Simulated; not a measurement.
# AlH7SiSn: one molecule under many settings, part 2 of 2

Gaussian basis; the settings change from run to run. The steps go on from the part before.

## (8) HSE06/def2-mTZVP

Options: charge -1, multiplicity 2, a point charge of 0.50 e beside it, high accuracy.

File in.yaml:

```yaml
crystal:
  periodic: [false, false, false]
  atoms:
    - {symbol: Al, position_ang: [-1.774218, 0.621878, -1.604081]}
    - {symbol: Sn, position_ang: [0.391163, 0.887660, -0.082780]}
    - {symbol: Si, position_ang: [1.008293, -1.210564, 1.256315]}
    - {symbol: H, position_ang: [-2.561466, -0.756582, -1.648290]}
    - {symbol: H, position_ang: [-2.297256, 1.838670, -2.480384]}
    - {symbol: H, position_ang: [0.193600, 2.179898, 1.027790]}
    - {symbol: H, position_ang: [1.749082, 1.317600, -1.038674]}
    - {symbol: H, position_ang: [-0.112454, -1.584422, 2.160868]}
    - {symbol: H, position_ang: [1.258532, -2.348933, 0.331389]}
    - {symbol: H, position_ang: [2.227825, -0.996306, 2.080746]}
basis:
  gaussian: {orbitals: def2-mTZVP, point_charges: [{charge: 0.50, position_ang: [4.950, 0.455, 0.708]}]}
total_charge: -1
magnetization: {spin_polarized: true, initial_magnetization: 1}
hamiltonian: {xc: {name: HSE06}}
accuracy: high
output: {forces: true}
```

Command:

```bash
> dft run in.yaml --threads 2 --pin off --events-out ev --progress --plain --max-ram 4352MiB
```

The program printed:

```text
Functional definition: HSE06
  name "HSE06"
  cite "Heyd, Scuseria & Ernzerhof, J. Chem. Phys. 118, 8207 (2003) doi:10.1063/1.1564060"
  cite "Krukau, Vydrov, Izmaylov & Scuseria, J. Chem. Phys. 125, 224106 (2006) doi:10.1063/1.2404663"
  cite "Heyd & Scuseria, J. Chem. Phys. 120, 7274 (2004) doi:10.1063/1.1668634"
  cite "Ernzerhof & Perdew, J. Chem. Phys. 109, 3313 (1998) doi:10.1063/1.476928"
  cite "Perdew, Burke & Ernzerhof, Phys. Rev. Lett. 77, 3865 (1996) doi:10.1103/PhysRevLett.77.3865"
  parent pbe
  parameter a = 0.25
  parameter omega = 0.11/bohr
  # The whole range is PBE's own exchange, as in plane waves. The composition of these papers is wPBEh.
  exchange = pbe_x - a*pbe_x_sr(omega) + a*exact_x_sr(omega)
  correlation = pbe_c
2177 factors; integrals over basis functions are off by at most 6.5e-9 eV
140 factors; integrals over basis functions are off by at most 2.3e-9 eV
mean field evaluation 1: about -20413.4191 eV, gradient 1.2e1 eV
mean field evaluation 2: about -20413.7294 eV, gradient 1.0e1 eV
mean field evaluation 4: about -20414.3677 eV, gradient 2.5e-1 eV
mean field evaluation 8: about -20414.5175 eV, gradient 7.7e-2 eV
mean field evaluation 16: about -20414.5175 eV, gradient 2.5e-5 eV
mean field evaluation 32: about -20414.4370 eV, gradient 2.4e0 eV
mean field -20414.51753530 eV, -750.2196819651 hartree, gradient 8.2e-8 eV, S^2 0.755639; 2 other end points of the search recorded, 0 dependent functions left out
the calculation of the forces begins
reference -20414.51754055 eV, -750.2196821583 hartree; 29, 28 occupied and 72, 73 virtual orbitals, 2177 factors
Total energy: -20414.51754055 eV, -750.2196821583 hartree
Atom 0 at    -1.774218     0.621878    -1.604081 Å, force     0.080996    -0.159956     0.123900 eV/Å
Atom 1 at     0.391163     0.887660    -0.082780 Å, force    -1.211559    -0.230041    -0.656154 eV/Å
Atom 2 at     1.008293    -1.210564     1.256315 Å, force    -0.254441     0.437029    -0.298564 eV/Å
Atom 3 at    -2.561466    -0.756582    -1.648290 Å, force    -0.048676    -0.271877     0.054680 eV/Å
Atom 4 at    -2.297256     1.838670    -2.480384 Å, force     0.035661     0.281096    -0.090108 eV/Å
Atom 5 at     0.193600     2.179898     1.027790 Å, force     0.371047     0.264943     0.394061 eV/Å
Atom 6 at     1.749082     1.317600    -1.038674 Å, force     0.750824     0.154420     0.057411 eV/Å
Atom 7 at    -0.112454    -1.584422     2.160868 Å, force     0.086425    -0.097337     0.127067 eV/Å
Atom 8 at     1.258532    -2.348933     0.331389 Å, force     0.132143    -0.149675     0.070656 eV/Å
Atom 9 at     2.227825    -0.996306     2.080746 Å, force     0.300415    -0.231006     0.252543 eV/Å
Dipole moment:     0.733875    -0.115945     0.767018 e Å
```

Wall time 17 s (2 threads of Arm Neoverse V1, shared host); peak memory 0.67 GiB.

Largest force 1.397 eV/Å, ⟨S²⟩ 0.756.

## (9) r2SCANh/x2c-TZVPPall

Options: D3(BJ) dispersion, high accuracy.

in.yaml, as its differences from that of step 8:

```diff
@@ -14,7 +14,4 @@
 basis:
-  gaussian: {orbitals: def2-mTZVP, point_charges: [{charge: 0.50, position_ang: [4.950, 0.455, 0.708]}]}
-total_charge: -1
-magnetization: {spin_polarized: true, initial_magnetization: 1}
-hamiltonian: {xc: {name: HSE06}}
+  gaussian: {orbitals: x2c-TZVPPall}
+hamiltonian: {xc: {name: r2SCANh}, dispersion: d3bj}
 accuracy: high
-output: {forces: true}
```

Launched as before.

The program printed:

```text
Warning: the engine holds no damping parameters fitted to this dispersion correction and functional, so the run takes those fitted to r2scanh beside the three-body term, which d3bj leaves out (hamiltonian.dispersion, under Limitations)
Functional definition: r2SCANh
  name "r2SCANh"
  cite "Bursch, Neugebauer, Ehlert & Grimme, J. Chem. Phys. 156, 134105 (2022) doi:10.1063/5.0086040"
  cite "Furness, Kaplan, Ning, Perdew & Sun, J. Phys. Chem. Lett. 11, 8208 (2020) doi:10.1021/acs.jpclett.0c02405"
  cite "Furness, Kaplan, Ning, Perdew & Sun, J. Phys. Chem. Lett. 11, 9248 (2020) doi:10.1021/acs.jpclett.0c03077"
  parent r2scan
  parameter a = 0.1
  parameter k0 = 0.174
  parameter k1 = 0.065
  parameter a1 = 4.9479
  exchange = (1 - a)*r2scan_x(k0 = k0, k1 = k1, a1 = a1) + a*exact_x
  correlation = r2scan_c
4223 factors; integrals over basis functions are off by at most 2.2e-8 eV
mean field evaluation 1: about -182689.6773 eV, gradient 1.7e1 eV
mean field evaluation 2: about -182690.2191 eV, gradient 1.2e1 eV
mean field evaluation 4: about -182690.6447 eV, gradient 6.6e-1 eV
mean field evaluation 8: about -182690.6670 eV, gradient 4.2e-2 eV
mean field evaluation 16: about -182690.6670 eV, gradient 1.0e-5 eV
mean field -182690.66698767 eV, -6713.7581796153 hartree, gradient 6.5e-8 eV, S^2 0.000000; 0 other end points of the search recorded, 0 dependent functions left out
reference -182690.66698877 eV, -6713.7581796557 hartree; 42, 42 occupied and 200, 200 virtual orbitals, 4223 factors
Total energy: -182690.73460985 eV, -6713.7606646845 hartree
Relativity: scalar
```

Run time: 42 s. Hardware: 2 threads of Arm Neoverse V1, shared host; peak memory 1.8 GiB.

## (10) The runs in one table

| level | charge | multiplicity | geometry | functions | energy (eV) | time |
| --- | --- | --- | --- | --- | --- | --- |
| PBEsol/def2-TZVPD | 0 | 1 | relaxed | 205 | -20376.181 | 6.5 s |
| revPBE0/def2-mTZVPP | -1 | 2 | shaken | 120 | -20418.935 | 16 s |
| rPW86-PBE/def2-TZVP | 0 | 3 | relaxed | 166 | -20439.013 | 39 s |
| PBE-QIDH/def2-mTZVP | 0 | 1 | relaxed | 101 | -20399.892 | 8 s |
| rPW86-PBE/def2-mTZVP | 0 | 1 | relaxed | 101 | -20435.733 | 4.7 s |
| wB97X-V/def2-TZVP | 0 | 1 | shaken | 166 | -20415.867 | 14 s |
| HSE06/def2-mTZVP | -1 | 2 | relaxed, point charge | 101 | -20414.518 | 17 s |
| r2SCANh/x2c-TZVPPall | 0 | 1 | relaxed | 242 | -182690.735 | 42 s |

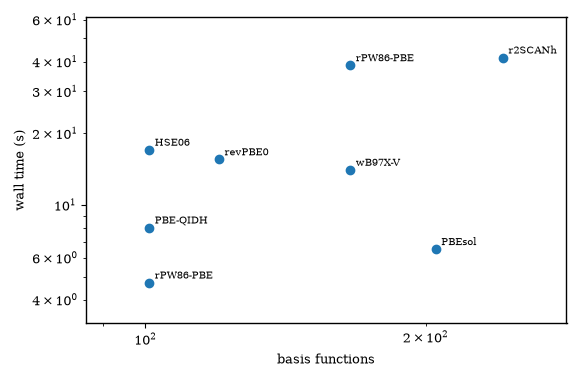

Wall time against the number of basis functions (shared host).

## (11) Outcome

This closing draws on all 2 parts.

| quantity | value |
| --- | --- |
| runs | 8 |
| quickest | rPW86-PBE/def2-mTZVP, 4.7 s |
| slowest | r2SCANh/x2c-TZVPPall, 42 s |
| spread of total energies, same state and geometry | 162314.6 eV |
| dipole, same state and geometry | 0.59 to 0.63 D |

**Reading.** r2SCANh/x2c-TZVPPall took 9 times as long as rPW86-PBE/def2-mTZVP. The jobs differ in tasks and options as well as level. The totals spread over 162315 eV; they can't be compared across methods or bases. Some of these runs are scalar-relativistic and others not, which shifts the totals of all-electron atoms past neon by eV; core potentials, where a basis has them, take the core out of the total altogether. At the PBE0-D4/def2-TZVP geometry and in the same state, runs without warnings or point charges leave forces up to 0.34 eV/Å (rPW86-PBE/def2-mTZVP), against 6.1 eV/Å where the atoms were moved.
